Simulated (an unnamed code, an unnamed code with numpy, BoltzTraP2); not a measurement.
# MgO: band edges, effective masses and transport, part 2 of 3

Wanted: the gap, valleys, effective masses and constant-relaxation-time transport of MgO.

unnamed code; DFT PBEsol, scalar-relativistic, plane waves, PAW.

So far, gap on the ground-state mesh (eV): step 2 (a first look on a coarse mesh) 2.92; step 3 (relaxing cell and atoms, k-mesh 9×9×8, smearing width 0.02 eV) 3.14. The relaxed cell has a = 2.909, c = 2.657 Å (conventional setting).

## 5. Band mesh and path

Transport needs the bands over the whole zone. They are solved at fixed density on 18×18×18 points, with empty bands.

input.yaml

```yaml
crystal:
  lattice:
    - [2.9089386676, -2.858e-07, 0.0]
    - [-1.4544690863, 2.5192149271, 0.0]
    - [0.0, 0.0, 2.6572080787]
  atoms:
    - { symbol: Mg, position: [0.0, 0.0, 0.0] }
    - { symbol: O, position: [0.3333333333, 0.6666666667, 0.5] }
kpoints:
  mp_grid: { grid: [9, 9, 8] }
  band_path:
    path:
      - [[0.0, 0.0, 0.0], [0.5, 0.0, 0.0], [0.33333333, 0.33333333, 0.0], [0.0, 0.0, 0.0], [0.0, 0.0, 0.5], [0.5, 0.0, 0.5], [0.33333333, 0.33333333, 0.5], [0.0, 0.0, 0.5]]
      - [[0.5, 0.0, 0.5], [0.5, 0.0, 0.0]]
      - [[0.33333333, 0.33333333, 0.5], [0.33333333, 0.33333333, 0.0]]
    npoints: 8
hamiltonian:
  xc: pbesol
scf:
  occupations: { method: gaussian, width: 0.01 }
  n_extra_bands: 8
output:
  eigenvalues: true
  boltztrap: { nscf_kmesh: [18, 18, 18] }
checkpoint:
  read: start.run
  write: ck
  compress: false
  write_wavefunctions: false
  write_every: 100000
```

Run with:

```console
dft run input.yaml --threads 2 --pin off --max-ram 5120MiB --backend cpu --events-out ev --progress --plain --runs-dir out
```

Numbers of over 12 decimals in the logs are rounded to 6 here.

Output:

```text
Warning: checkpoint.read: basis.xc_grid differs: saved 2, current 1 (points along each axis for each point of the dense box; where the key is left out runs that use forces, runs that use the stress, dielectric runs by a finite field, finite-displacement phonons, runs of phonons.displacement_patterns under a GGA or a meta-GGA, phonons by method: dfpt, dielectric runs by the response, runs on support functions, runs on [...]
[...]
Crystal: 2 atoms, lattice volume = 19.473 Å³
Basis set: ecut = 420 eV, 393 PW (Γ)
Bands: 16, of which v1, the nominal top of the filled ones, is band 8 counted from 1 (7 counted from 0)
Symmetry: 12 space group operations
[...]
k-points: 60 of 648 (time reversal used)
[...]
SCF iter   1: F=—  HF=-2475.187803 eV  |F-HF|=—  |Δ(HF+E_count)|=         —  Δρ=1.72e-6  dr2=3.71e-10  ethr=9.38e-8  ⟨swp⟩=3.0  Hψ=7643  notcnv=0
eigensolver tolerance schedule: the retry pair's looser diagonalisation over-reported the residual by 40454.62 of it (diagonalisation noise at an unbounded share of the residual, at the tolerance the schedule requests for it); recorded, not acted on — ethr = c·dr2/N_el stays at c = 1.0e-1
[...]
SCF iter   6: F=-2475.187803 eV  HF=-2475.187803 eV  |F-HF|=1.36e-12  |Δ(HF+E_count)|=  9.09e-13  Δρ=2.04e-9  dr2=5.32e-16  ethr=1.00e-12  ⟨swp⟩=1.0  Hψ=2160  notcnv=0
SCF 1 converged in 6 iterations: F = -2475.187803 eV  dr2 = 5.32e-16
[...]
NSCF: frozen V_eff on 75 k-points
[...]
SCF converged after 6 iterations
Free energy (F): -2475.187803 eV
[...]
Internal energy: -2475.187803 eV  (E = F + TS)
E sigma→0 (E₀):  -2475.187803 eV
Fermi energy:    9.708201 eV
[...]
--- Band table (eV; the first three rows and the last of 60) ---
  k-point 0: bands = [... 4 lower, -9.3668, 7.5293, 7.5293, 7.7233, 11.2790, 19.9590, 23.8757, 23.8757, ... 4 higher]
  k-point 1: bands = [... 4 lower, -9.2169, 6.6007, 7.6016, 7.6016, 12.1327, 20.1190, 24.0726, 24.0726, ... 4 higher]
  k-point 2: bands = [... 4 lower, -8.8267, 4.7051, 7.7814, 7.7814, 13.5791, 19.8744, 24.6378, 24.6378, ... 4 higher]
  k-point 59: bands = [... 4 lower, -7.3408, 4.5143, 5.5552, 5.5691, 14.4304, 18.8570, 21.7945, 22.9689, ... 4 higher]
```

Wall time 4.8 s (2 threads of Arm Neoverse V2, shared host); peak memory 0.28 GiB; 9.4 s of CPU time.

Numbers from this step:

```
gap on the ground-state mesh : 3.142 eV
```

Electronic bands along the path, in eV, zero at the Fermi level of the run; v1 is the highest filled band, c1 the lowest empty one:

| point | v3 | v2 | v1 | c1 |
| --- | --- | --- | --- | --- |
| Γ | -2.18 | -2.18 | -1.99 | 1.57 |
| M | -6.62 | -2.92 | -1.62 | 5.05 |
| K | -5.38 | -5.37 | -1.57 | 6.94 |
| Γ | -2.18 | -2.18 | -1.99 | 1.57 |
| A | -7.10 | -1.66 | -1.66 | 6.86 |
| L | -5.40 | -5.04 | -2.42 | 4.22 |
| H | -5.19 | -4.15 | -4.14 | 4.72 |
| A | -7.10 | -1.66 | -1.66 | 6.86 |
| jump to L | -5.40 | -5.04 | -2.42 | 4.22 |
| M | -6.62 | -2.92 | -1.62 | 5.05 |
| jump to H | -5.19 | -4.15 | -4.14 | 4.72 |
| K | -5.38 | -5.37 | -1.57 | 6.94 |

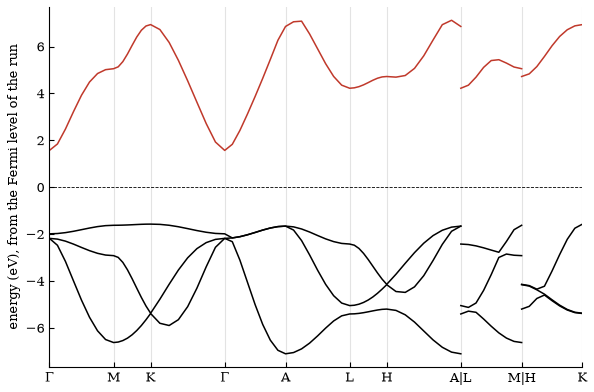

Electronic bands along the path; lines of filled and empty bands in two colours.

The path shows an indirect gap of 3.14 eV (valence top at K, conduction bottom at Γ). The least direct gap is 3.56 eV.

## 6. Curvature at the band edges

The curvature is taken from levels at small steps around each extremum, in 13 directions and at two step lengths.

input.yaml, the sections that differ from step 5:

```yaml
kpoints:
  mp_grid: { grid: [9, 9, 8] }
output:
  eigenvalues: true
  eigenstates:
    kpoints:
      - [0.0, 0.0, 0.0]
      - [0.003703776, -0.001851888, 0.0]
      - [0.0, 0.003207564, 0.0]
      - [0.0, 0.0, 0.003383262]
      - [0.002618965, 0.000958608, 0.0]
      - [0.002618965, -0.003577573, 0.0]
      - [0.002618965, -0.001309482, 0.002392328]
      - [0.002618965, -0.001309482, -0.002392328]
      [... 151 more points cut here ...]
# crystal, hamiltonian, scf, checkpoint: as in step 5
```

Output:

```text
[...]
Crystal: 2 atoms, lattice volume = 19.473 Å³
Basis set: ecut = 420 eV, 393 PW (Γ)
Bands: 16, of which v1, the nominal top of the filled ones, is band 8 counted from 1 (7 counted from 0)
Symmetry: 12 space group operations
[...]
k-points: 60 of 648 (time reversal used)
[...]
SCF iter   6: F=-2475.187803 eV  HF=-2475.187803 eV  |F-HF|=1.36e-12  |Δ(HF+E_count)|=  9.09e-13  Δρ=2.04e-9  dr2=5.32e-16  ethr=1.00e-12  ⟨swp⟩=1.0  Hψ=2160  notcnv=0
SCF 1 converged in 6 iterations: F = -2475.187803 eV  dr2 = 5.32e-16
[...]
SCF converged after 6 iterations
Free energy (F): -2475.187803 eV
[...]
Internal energy: -2475.187803 eV  (E = F + TS)
E sigma→0 (E₀):  -2475.187803 eV
Fermi energy:    9.708201 eV
[...]
--- Band table (eV; the first three rows and the last of 60) ---
  k-point 0: bands = [... 4 lower, -9.3668, 7.5293, 7.5293, 7.7233, 11.2790, 19.9590, 23.8757, 23.8757, ... 4 higher]
  k-point 1: bands = [... 4 lower, -9.2169, 6.6007, 7.6016, 7.6016, 12.1327, 20.1190, 24.0726, 24.0726, ... 4 higher]
  k-point 2: bands = [... 4 lower, -8.8267, 4.7051, 7.7814, 7.7814, 13.5791, 19.8744, 24.6378, 24.6378, ... 4 higher]
  k-point 59: bands = [... 4 lower, -7.3408, 4.5143, 5.5552, 5.5691, 14.4304, 18.8570, 21.7945, 22.9689, ... 4 higher]
```

Elapsed: 2.6 s, on 2 threads; peak memory 0.26 GiB; 5 s of CPU time.

This step gave:

```yaml
gap: 3.142 eV
least_direct_gap_at_the_extrema: 3.556 eV
```

Principal masses from central differences at 0.008 and 0.03 1/Å; none where several bands meet, where no mass tensor could be fitted or where the gap at the point is too small for a parabola. Band extrema:

| band | point | k1 | k2 | k3 | valleys in the zone | degeneracy | E - E_VBM (eV) | direct gap there (eV) | m1 (m_e) | m2 (m_e) | m3 (m_e) | DOS mass of one valley (m_e) | conductivity mass (m_e) | non-parabolicity (1/eV) |
| --- | --- | --- | --- | --- | --- | --- | --- | --- | --- | --- | --- | --- | --- | --- |
| conduction | Γ | 0 | 0 | 0 | 1 | 1 | 3.142 | 3.556 | 0.289 | 0.309 | 0.309 | 0.302 | 0.302 | - |
| valence | K | 0.3333 | 0.3333 | 0 | 2 | 1 | 0 | 8.507 | 0.461 | 12 | 12 | 4.05 | 1.29 | - |
| valence | A | 0 | 0 | -0.5 | 1 | 2 | -0.0853 | 8.512 | - | - | - | - | - | - |

Cartesian directions of the cell. Directional masses, by row:

| band | point | branch from the edge | offset from the edge (eV) | m along 100 (m_e) | m along 010 (m_e) | m along 001 (m_e) | m along 110 (m_e) | m along 101 (m_e) | m along 011 (m_e) | m along 111 (m_e) |
| --- | --- | --- | --- | --- | --- | --- | --- | --- | --- | --- |
| conduction | Γ | 1 | 0 | 0.309 | 0.309 | 0.289 | 0.309 | 0.299 | 0.299 | 0.302 |
| valence | K | 1 | 0 | 12 | 12 | 0.461 | 12 | 0.889 | 0.889 | 1.29 |
| valence | A | 1 | 0 | 2.86 | 2.86 | 3.87 | 2.86 | 3.29 | 3.29 | 3.13 |
| valence | A | 2 | 0 | 0.534 | 0.534 | 3.87 | 0.534 | 0.938 | 0.938 | 0.749 |

Band alignment, in eV, zero at the valence-band maximum:

|  | energy (eV) |
| --- | --- |
| conduction Γ | 3.14 |
| valence K | 0.00 |
| valence A | -0.09 |
| valence A | -0.09 |

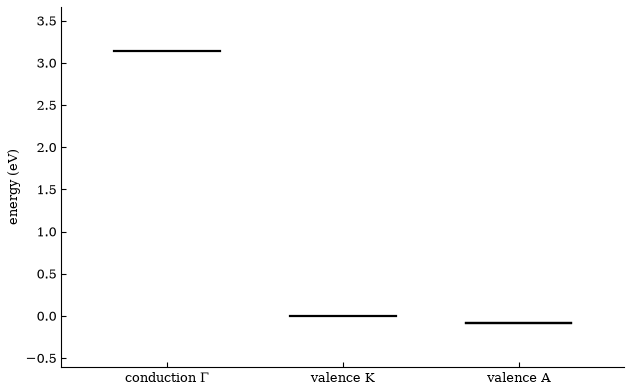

Band alignment.

The refined gap is 3.142 eV, within a few meV of the value on the ground-state mesh.

## 7. Boltzmann transport at constant relaxation time

The bands are interpolated by star functions and summed on a fine mesh. With rigid bands and one relaxation time τ, the Seebeck coefficient is free of τ and the conductivities scale with it.

This step: DFT PBEsol, scalar-relativistic, plane waves, PAW (unnamed code with numpy post-processing).

Numbers from this step:

| Property | Result |
| --- | --- |
| hole density-of-states mass at 300 K | 7.37 m_e, all valleys |
| electron density-of-states mass at 300 K | 0.303 m_e, all valleys; rough where light |
| gap used | 3.142 eV |

Rigid bands, constant relaxation time; rows that the mesh does not resolve are left out; y agrees with x. Transport, by row, the first 40 of 45 rows:

| T (K) | doping (cm^-3, + holes) | mu - E_VBM (eV) | S x (uV/K) | S z (uV/K) | sigma/tau x (1/(Ω m s)) | sigma/tau z (1/(Ω m s)) | kappa_e/tau x (W/(m K s)) | kappa_e/tau z (W/(m K s)) | S² sigma/tau x (W/(m K² s)) | S² sigma/tau z (W/(m K² s)) | R_H, B along z (cm³/C) | Lorenz number (1e-8 V²/K²) | conductivity mass (m_e) | minority/majority carriers | mean S with tau ~ 1/DOS (uV/K) |
| --- | --- | --- | --- | --- | --- | --- | --- | --- | --- | --- | --- | --- | --- | --- | --- |
| 300 | -1.00e21 | 4.078 | -9.9 | -11.3 | 5.75e19 | 6.18e19 | 4.17e14 | 4.47e14 | 5.62e9 | 7.93e9 | -0.00625 | 2.41 | 0.478 | 1.60e-69 | -2.9 |
| 300 | -3.00e20 | 3.614 | -22.3 | -22 | 2.14e19 | 2.25e19 | 1.53e14 | 1.66e14 | 1.07e10 | 1.09e10 | -0.0207 | 2.41 | 0.389 | 3.30e-61 | -12.1 |
| 300 | -1.00e20 | 3.382 | -44.4 | -44.7 | 7.92e18 | 8.43e18 | 5.59e13 | 5.95e13 | 1.56e10 | 1.68e10 | -0.0625 | 2.35 | 0.348 | 7.80e-57 | -24.2 |
| 300 | -3.00e18 | 3.139 | -249.6 | -250.6 | 2.65e17 | 2.82e17 | 1.51e12 | 1.60e12 | 1.65e10 | 1.77e10 | -2.07 | 1.89 | 0.312 | 3.10e-51 | -208.4 |
| 300 | -1.00e18 | 3.107 | -340.8 | -341.7 | 8.88e16 | 9.45e16 | 4.94e11 | 5.25e11 | 1.03e10 | 1.10e10 | -6.2 | 1.85 | 0.311 | 3.30e-50 | -298.1 |
| 300 | -1.00e17 | 3.045 | -537.6 | -538.5 | 8.90e15 | 9.46e15 | 4.89e10 | 5.21e10 | 2.57e9 | 2.74e9 | -62 | 1.83 | 0.31 | 3.50e-48 | -494.1 |
| 300 | 1.00e17 | 0.2203 | 968.6 | 956 | 2.11e14 | 6.22e15 | 1.47e9 | 3.22e10 | 1.98e8 | 5.69e9 | 102 | 1.76 | 1.27 | 3.50e-48 | 909.5 |
| 300 | 1.00e18 | 0.1607 | 770.2 | 757.6 | 2.11e15 | 6.22e16 | 1.47e10 | 3.22e11 | 1.25e9 | 3.57e10 | 10.2 | 1.76 | 1.27 | 3.50e-50 | 711.1 |
| 300 | 3.00e18 | 0.1323 | 675.6 | 662.9 | 6.32e15 | 1.87e17 | 4.41e10 | 9.65e11 | 2.89e9 | 8.21e10 | 3.4 | 1.76 | 1.27 | 3.90e-51 | 616.5 |
| 300 | 1.00e19 | 0.1011 | 572 | 559.3 | 2.11e16 | 6.22e17 | 1.47e11 | 3.22e12 | 6.89e9 | 1.95e11 | 1.02 | 1.76 | 1.27 | 3.50e-52 | 513 |
| 300 | 3.00e19 | 0.0723 | 477.8 | 464.9 | 6.32e16 | 1.87e18 | 4.41e11 | 9.66e12 | 1.44e10 | 4.04e11 | 0.344 | 1.76 | 1.27 | 3.80e-53 | 419.1 |
| 300 | 1.00e20 | 0.04 | 375.9 | 362.1 | 2.11e17 | 6.23e18 | 1.48e12 | 3.22e13 | 2.98e10 | 8.16e11 | 0.106 | 1.77 | 1.27 | 3.30e-54 | 317.9 |
| 300 | 3.00e20 | 0.0084 | 286 | 269.9 | 6.32e17 | 1.87e19 | 4.50e12 | 9.72e13 | 5.17e10 | 1.36e12 | 0.0382 | 1.77 | 1.27 | 3.20e-55 | 230 |
| 300 | 1.00e21 | -0.0338 | 197.3 | 172.9 | 2.14e18 | 6.22e19 | 1.56e13 | 3.30e14 | 8.33e10 | 1.86e12 | 0.0152 | 1.81 | 1.27 | 1.90e-56 | 145 |
| 600 | -1.00e21 | 4.074 | -22.5 | -23 | 5.72e19 | 6.14e19 | 8.29e14 | 8.90e14 | 2.89e10 | 3.23e10 | -0.00627 | 2.42 | 0.481 | 8.70e-35 | -6.5 |
| 600 | -3.00e20 | 3.608 | -44.9 | -45 | 2.11e19 | 2.25e19 | 2.97e14 | 3.17e14 | 4.25e10 | 4.54e10 | -0.0209 | 2.35 | 0.392 | 2.40e-30 | -22.5 |
| 600 | -1.00e20 | 3.372 | -85.4 | -85.3 | 7.81e18 | 8.31e18 | 1.03e14 | 1.10e14 | 5.70e10 | 6.05e10 | -0.0626 | 2.19 | 0.353 | 6.90e-28 | -53.6 |
| 600 | -3.00e19 | 3.228 | -156.8 | -156.4 | 2.47e18 | 2.64e18 | 2.97e13 | 3.17e13 | 6.08e10 | 6.45e10 | -0.209 | 2 | 0.334 | 3.70e-26 | -118.8 |
| 600 | -1.00e19 | 3.145 | -239.4 | -239.1 | 8.41e17 | 8.98e17 | 9.61e12 | 1.02e13 | 4.82e10 | 5.13e10 | -0.625 | 1.9 | 0.328 | 5.60e-25 | -196.4 |
| 600 | -3.00e18 | 3.073 | -338.4 | -338.3 | 2.54e17 | 2.72e17 | 2.84e12 | 3.02e12 | 2.91e10 | 3.11e10 | -2.08 | 1.86 | 0.325 | 7.50e-24 | -293.3 |
| 600 | -1.00e18 | 3.013 | -431.7 | -431.7 | 8.50e16 | 9.07e16 | 9.42e11 | 1.00e12 | 1.58e10 | 1.69e10 | -6.24 | 1.84 | 0.324 | 7.20e-23 | -386 |
| 600 | -1.00e17 | 2.893 | -629.5 | -629.5 | 8.51e15 | 9.08e15 | 9.40e10 | 9.98e10 | 3.37e9 | 3.60e9 | -62.4 | 1.84 | 0.324 | 7.30e-21 | -583.5 |
| 600 | 1.00e17 | 0.4956 | 1079 | 1030 | 2.61e14 | 5.95e15 | 3.54e9 | 5.45e10 | 3.04e8 | 6.31e9 | 288 | 1.59 | 1.31 | 7.40e-21 | 1003 |
| 600 | 1.00e18 | 0.3765 | 880.2 | 831.1 | 2.61e15 | 5.95e16 | 3.54e10 | 5.45e11 | 2.02e9 | 4.11e10 | 28.8 | 1.59 | 1.31 | 7.30e-23 | 804.4 |
| 600 | 3.00e18 | 0.3197 | 785.5 | 736.5 | 7.83e15 | 1.78e17 | 1.06e11 | 1.64e12 | 4.83e9 | 9.68e10 | 9.61 | 1.59 | 1.31 | 8.20e-24 | 709.7 |
| 600 | 1.00e19 | 0.2574 | 681.8 | 632.7 | 2.61e16 | 5.95e17 | 3.54e11 | 5.46e12 | 1.21e10 | 2.38e11 | 2.89 | 1.59 | 1.31 | 7.30e-25 | 606.1 |
| 600 | 3.00e19 | 0.2003 | 587.2 | 538.1 | 7.84e16 | 1.78e18 | 1.06e12 | 1.64e13 | 2.70e10 | 5.17e11 | 0.963 | 1.59 | 1.31 | 8.10e-26 | 511.6 |
| 600 | 1.00e20 | 0.1372 | 483.9 | 434.5 | 2.62e17 | 5.94e18 | 3.55e12 | 5.47e13 | 6.14e10 | 1.12e12 | 0.291 | 1.59 | 1.31 | 7.20e-27 | 408.4 |
| 600 | 3.00e20 | 0.0779 | 390.2 | 340.4 | 7.94e17 | 1.78e19 | 1.07e13 | 1.65e14 | 1.21e11 | 2.06e12 | 0.0986 | 1.6 | 1.31 | 7.60e-28 | 315.5 |
| 600 | 1.00e21 | 0.0071 | 289.6 | 238.3 | 2.74e18 | 5.88e19 | 3.66e13 | 5.61e14 | 2.30e11 | 3.34e12 | 0.0312 | 1.64 | 1.32 | 5.80e-29 | 217 |
| 900 | -3.00e20 | 3.599 | -66.6 | -66.8 | 2.09e19 | 2.22e19 | 4.24e14 | 4.52e14 | 9.26e10 | 9.92e10 | -0.0209 | 2.26 | 0.397 | 6.10e-20 | -34.6 |
| 900 | -1.00e20 | 3.355 | -120.6 | -120.5 | 7.66e18 | 8.15e18 | 1.43e14 | 1.52e14 | 1.11e11 | 1.18e11 | -0.0627 | 2.08 | 0.36 | 4.30e-18 | -81.2 |
| 900 | -3.00e19 | 3.193 | -203.5 | -203.2 | 2.40e18 | 2.56e18 | 4.17e13 | 4.45e13 | 9.95e10 | 1.06e11 | -0.209 | 1.93 | 0.344 | 1.10e-16 | -159.3 |
| 900 | -1.00e19 | 3.087 | -291.1 | -290.9 | 8.13e17 | 8.67e17 | 1.37e13 | 1.46e13 | 6.89e10 | 7.34e10 | -0.627 | 1.87 | 0.339 | 1.40e-15 | -244.4 |
| 900 | -3.00e18 | 2.986 | -392.2 | -392 | 2.45e17 | 2.62e17 | 4.08e12 | 4.34e12 | 3.78e10 | 4.02e10 | -2.09 | 1.84 | 0.337 | 1.70e-14 | -344.5 |
| 900 | -1.00e18 | 2.898 | -486.1 | -485.9 | 8.19e16 | 8.74e16 | 1.36e12 | 1.44e12 | 1.94e10 | 2.06e10 | -6.26 | 1.84 | 0.336 | 1.50e-13 | -438 |
| 900 | -1.00e17 | 2.719 | -684.2 | -684 | 8.20e15 | 8.74e15 | 1.35e11 | 1.44e11 | 3.84e9 | 4.09e9 | -62.6 | 1.83 | 0.336 | 1.60e-11 | -636 |
| 900 | 1.00e17 | 0.7887 | 1130 | 1070 | 3.20e14 | 5.63e15 | 6.19e9 | 7.35e10 | 4.08e8 | 6.44e9 | 338 | 1.52 | 1.35 | 1.60e-11 | 1050 |
| 900 | 1.00e18 | 0.6101 | 931.2 | 871.3 | 3.20e15 | 5.63e16 | 6.19e10 | 7.35e11 | 2.77e9 | 4.27e10 | 33.8 | 1.52 | 1.35 | 1.60e-13 | 851.9 |
| 900 | 3.00e18 | 0.5249 | 836.5 | 776.6 | 9.59e15 | 1.69e17 | 1.86e11 | 2.21e12 | 6.71e9 | 1.02e11 | 11.3 | 1.52 | 1.35 | 1.70e-14 | 757.2 |

Mean of the diagonal. Table of Seebeck coefficient by p-type doping:

| p-type doping (cm^-3) | 300 K (μV/K) | 600 K (μV/K) | 900 K (μV/K) |
| --- | --- | --- | --- |
| 1.0e17 | 964 | 1062 | 1110 |
| 1.0e18 | 766 | 864 | 911 |
| 3.0e18 | 671 | 769 | 816 |
| 1.0e19 | 568 | 665 | 713 |
| 3.0e19 | 474 | 571 | 618 |
| 1.0e20 | 371 | 467 | 514 |
| 3.0e20 | 281 | 374 | 420 |
| 1.0e21 | 189 | 272 | 317 |

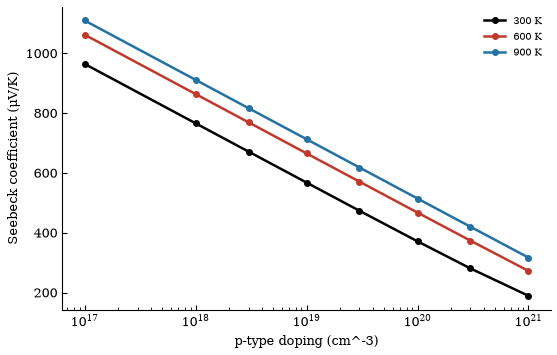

Seebeck coefficient against p-type doping.

The density of states has structure finer than the step of the table below, so its rows give means over 0.5 eV, whole bins alone (the curve runs from -1.5 to 4.62 eV). Peaks (eV: height): -0.90: 2.11.

Density of states against energy, zero at the valence-band maximum; means over each step:

| energy (eV) | density of states (states/eV/cell) |
| --- | --- |
| -1.0 | 1.90 |
| -0.5 | 1.39 |
| 0.0 | 0.431 |
| 0.5 | 0 |
| 1.0 | 0 |
| 1.5 | 0 |
| 2.0 | 0 |
| 2.5 | 0 |
| 3.0 | 0.00121 |
| 3.5 | 0.0168 |
| 4.0 | 0.0354 |

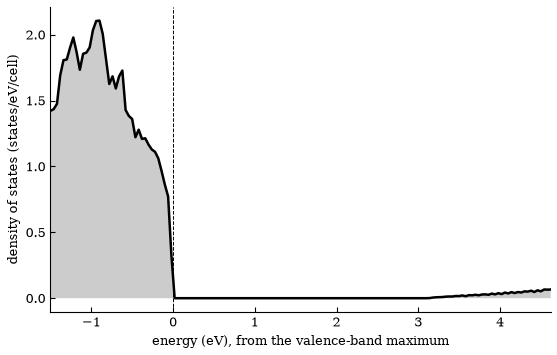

Density of states, plotted against energy.

Settings: bands on 18×18×18 points, 2332 star functions (5 a point), sums on 105×105×99; no shift of the gap.

The thermal density-of-states mass of electrons, 0.30 mₑ, agrees with 0.30 mₑ from the curvature and the valley count.

(Continued in part 3 of 3.)

[Launcher and loader lines and one remark on files are left out of these logs.]

[Logs are printed without paths, hosts, clocks, repeated set-up lines and the standing remarks that a program may print on its own settings, such as how far it seeks lower states.]

[Hosts, paths, dates, database ids (printed as entryN), source tags and the programs' standing remarks are cut or masked in the printed files.]
